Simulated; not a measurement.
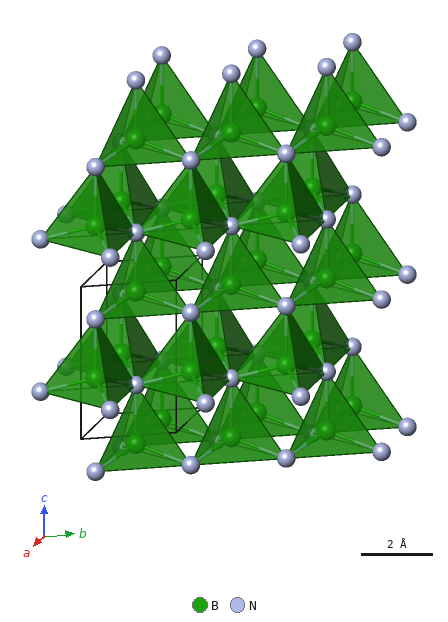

Figure 1. The structure (polyhedral view of the cell of the calculation, repeated 2 × 3 × 2, seen slightly off an axis; polyhedra are completed across the faces of the cell).

**Single-point calculation of BN**

- system: BN (P6₃mc, 4 atoms in the cell)
- method: DFT PBE, scalar-relativistic, plane waves, PAW, no spin polarisation

The structure was made by swapping elements on the sites of another compound; it need not be a known phase. It belongs to a series of runs on one base structure; here: Ga replaced by B, lengths x 0.882, a random strain and shift of atoms within the space group. Figures and captions count atoms from 1; the log counts them from 0 in places.

Input file
```yaml
crystal:
  lattice:
    - [2.7788399352, 0.0, 0.0]
    - [-1.3894199677, 2.406545977, 0.0]
    - [0.0, 0.0, 4.4459688622]
  atoms:
    - { symbol: B, position: [0.3333333333, 0.6666666667, -0.0058072009] }
    - { symbol: B, position: [0.6666666667, 0.3333333333, 0.4941927991] }
    - { symbol: "N", position: [0.3333333333, 0.6666666667, 0.3808072009] }
    - { symbol: "N", position: [0.6666666667, 0.3333333333, 0.8808072009] }
basis:
  ecutwfc: 420
kpoints:
  mp_grid: { grid: [9, 9, 4] }
hamiltonian:
  xc: pbe
scf:
  occupations: { method: gaussian, width: 0.1 }
output:
  forces: true
  stress: true
  eigenvalues: true
```

Command:
```bash
dft run input.yaml --threads 1 --pin off --max-ram 1331MiB --backend cpu --events-out ev --progress --plain --runs-dir out
```

The program's output
```
Engine: dft, x86_64-unknown-linux-gnu
Pseudopotentials: kind: paw
Pseudopotential: B, paw, valence charge 3, recommended cutoff 420 eV (normal), B.paw
Pseudopotential: N, paw, valence charge 5, recommended cutoff 420 eV (normal), N.paw
Functional definition: PBE
  parameter kappa = 0.804
  parameter beta = 0.06672455060314922
  exchange = pbe_x(kappa = kappa, mu = beta*pi^2/3)
  correlation = pbe_c(beta = beta)
Crystal: 4 atoms, lattice volume = 29.732 Å³
Basis set: ecut = 420 eV, 579 PW (Γ), exchange–correlation on 40×40×60 points (8 copies of the dense FFT grid, shifted against one another)
Bands: 12, of which v1, the nominal top of the filled ones, is band 8 counted from 1 (7 counted from 0)
Symmetry: 12 space group operations
Space group: P63mc (ITA 186), of the structure as read, at distance tolerance 3.1e-5 Å
k-points: 36 of 324 (time reversal used)
Non-local potential: B, projectors of the file, l = 0: 2, l = 1: 2, l = 2: 1
Non-local potential: N, projectors of the file, l = 0: 2, l = 1: 2, l = 2: 1
PAW form: soft (Blöchl's): semilocal exchange-correlation on the pseudo side does not see the compensation charge
PAW one-centre angular grid: B, 110 points (default); XC on 64 Gauss nodes
PAW one-centre angular grid: N, 110 points (default); XC on 64 Gauss nodes
Initial density: superposition of atomic densities (neutral atoms: chi_scale 0, normalization atom), corrected by the library's trained network
Initial wavefunctions: pseudopotential atomic-orbital guess
Functional: x = pbe(κ = 0.804, μ = 0.2195149727645171), c = pbe(β = 0.06672455060314922)
SCF iter   1: F=—  HF=-1083.224069 eV  |F-HF|=—  |Δ(HF+E_count)|=         —  Δρ=3.04e-3  dr2=1.85e-3  ethr=1.77e-3  ⟨swp⟩=3.9  Hψ=2151  notcnv=0
preconditioner: auto → none  [insulator: Δε(μ)=5.239 eV  Ē_g=15.037 eV  σ=0.100 eV  W_gap=1.00  n_scr=2 (ndim 8)  ℏωp=27.2 eV  f_vac=0.000  D(μ)=0.00/eV (n_scr^D=0)  ε∞_Penn≈4.3]
SCF iter   2: F=—  HF=-1083.224032 eV  |F-HF|=—  |Δ(HF+E_count)|=   3.66e-5  Δρ=1.33e-3  dr2=3.11e-4  ethr=1.16e-5  ⟨swp⟩=2.5  Hψ=1008  notcnv=0
SCF iter   3: F=—  HF=-1083.224030 eV  |F-HF|=—  |Δ(HF+E_count)|=   1.63e-6  Δρ=6.38e-4  dr2=3.75e-5  ethr=1.94e-6  ⟨swp⟩=2.1  Hψ=671  notcnv=0
SCF iter   4: F=—  HF=-1083.224130 eV  |F-HF|=—  |Δ(HF+E_count)|=   9.92e-5  Δρ=1.08e-4  dr2=8.30e-7  ethr=2.34e-7  ⟨swp⟩=2.7  Hψ=750  notcnv=0
iter 5 did not close the SCF: its close was put off for the readings that it lacked (scf_convergence_deferred on its scf_iter line)
SCF iter   5: F=-1083.224132 eV  HF=-1083.224132 eV  |F-HF|=3.11e-8  |Δ(HF+E_count)|=   2.20e-6  Δρ=1.29e-5  dr2=1.27e-8  ethr=5.19e-9  ⟨swp⟩=2.5  Hψ=714  notcnv=0
SCF iter   6: F=-1083.224132 eV  HF=-1083.224132 eV  |F-HF|=1.80e-10  |Δ(HF+E_count)|=   3.36e-8  Δρ=9.31e-7  dr2=7.55e-11  ethr=7.95e-11  ⟨swp⟩=1.4  Hψ=1310  notcnv=0
SCF 1 converged in 6 iterations: F = -1083.224132 eV  dr2 = 7.55e-11
  greatest PAW one-centre occupation: 0.773 electrons in one spin orbital (limit 2), on the N atom at site 3 (counted from 0), in its partial waves of l = 0
SCF converged after 6 iterations
Free energy (F): -1083.224132 eV
Harris-Foulkes:  -1083.224132 eV  (|F-HF|=1.80e-10)
Internal energy: -1083.224132 eV  (E = F + TS)
E sigma→0 (E₀):  -1083.224132 eV
Fermi energy:    10.843195 eV
--- Per-component energies (eV) ---
  E_band       = 16.008921
  E_kinetic    = 346.699968
  E_local      = -398.204492  (includes V_loc(G=0)·N_el)
  E_nonlocal   = 110.498147
  E_hartree    = 111.704255
  E_xc         = -180.544297
  E_vxc        = -224.095811  (∫ρ·V_xc dr)
  E_paw        = -410.561303  (= ΣΔE_a)
  E_vpaw       = -42.297582  (= ΣTr[D̂ρ^β])
  E_aug_tail   = 0.000184  (compensation charges beyond the density's cutoff)
  E_ewald      = -662.816593
  E_smearing   = -0.000000  (= −TS)
  E_closure    = 0.000000  (closes the sum)
  Σ components = -1083.224132   (vs F -1083.224132, Δ=0.00e0)
--- Forces (eV/Å), atoms counted from 1 ---
  atom   1  B     -0.00000000    -0.00000000     0.80989436
  atom   2  B     -0.00000000     0.00000000     0.80989436
  atom   3  N      0.00000000     0.00000000    -0.80989892
  atom   4  N      0.00000000    -0.00000000    -0.80989892
  max |Σ_I F_I| component: 9.12e-6 eV/Å
--- Stress (GPa, compression-positive) ---
      -61.277376       0.000000      -0.000000
       -0.000000     -61.277376       0.000000
        0.000000       0.000000     -38.153310
  P = ⅓ Tr σ = -53.5694 GPa (-535.694 kbar)
--- Band table (eV; the first three rows and the last of 36) ---
  k-point 0: bands = ["-10.0475", "-6.6602", "-0.7849", "5.9601", "5.9601", "7.7330", "7.7330", "8.2134", "14.2286", "14.9248", "15.2323", "15.2323"]
  k-point 1: bands = ["-9.7246", "-7.4831", "0.6085", "6.1803", "6.1803", "6.6063", "7.4231", "7.4231", "14.3675", "15.2442", "15.5825", "15.5825"]
  k-point 2: bands = ["-8.7982", "-8.7982", "3.5214", "3.5214", "6.7593", "6.7593", "6.7593", "6.7593", "14.7689", "14.7689", "16.4825", "16.4825"]
  k-point 35: bands = ["-5.9674", "-5.9674", "0.3204", "0.3204", "1.8582", "1.8582", "5.8971", "5.8971", "15.5560", "15.5560", "17.7308", "17.7308"]
```

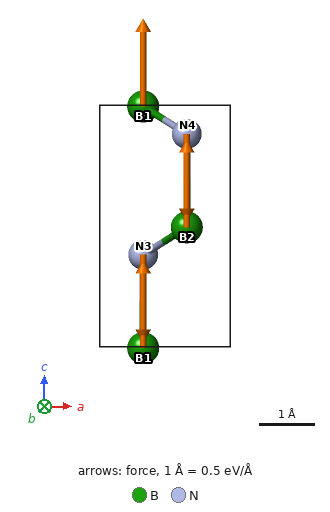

Figure 2. Forces on the atoms as orange arrows (ball-and-stick view of the cell of the calculation, along the b axis; atoms are numbered from 1 in the order of the input). The largest act on N3, N4 (0.81 eV/Å); B1, B2 (0.81 eV/Å). The geometry is not a stationary point of this energy.

Results in brief

| quantity | value |
| --- | --- |
| outcome | converged |
| space group (tolerance 0.01 Å) | P6₃mc (186) |
| electrons treated | 16 |
| free energy | −1083.2241 eV |
| Fermi energy | 10.843 eV |
| gap on the k-point mesh | 5.26 eV |
| pressure | −53.57 GPa |
| largest force (length of the vector) | 0.810 eV/Å |
| hardware | 1 thread of an x86-64 CPU, shared host |
| wall time | 2.8 s |
| peak memory | 0.3 GiB |

Notes

The cell is under a tension of 54 GPa at this level, so it is not at its equilibrium volume.
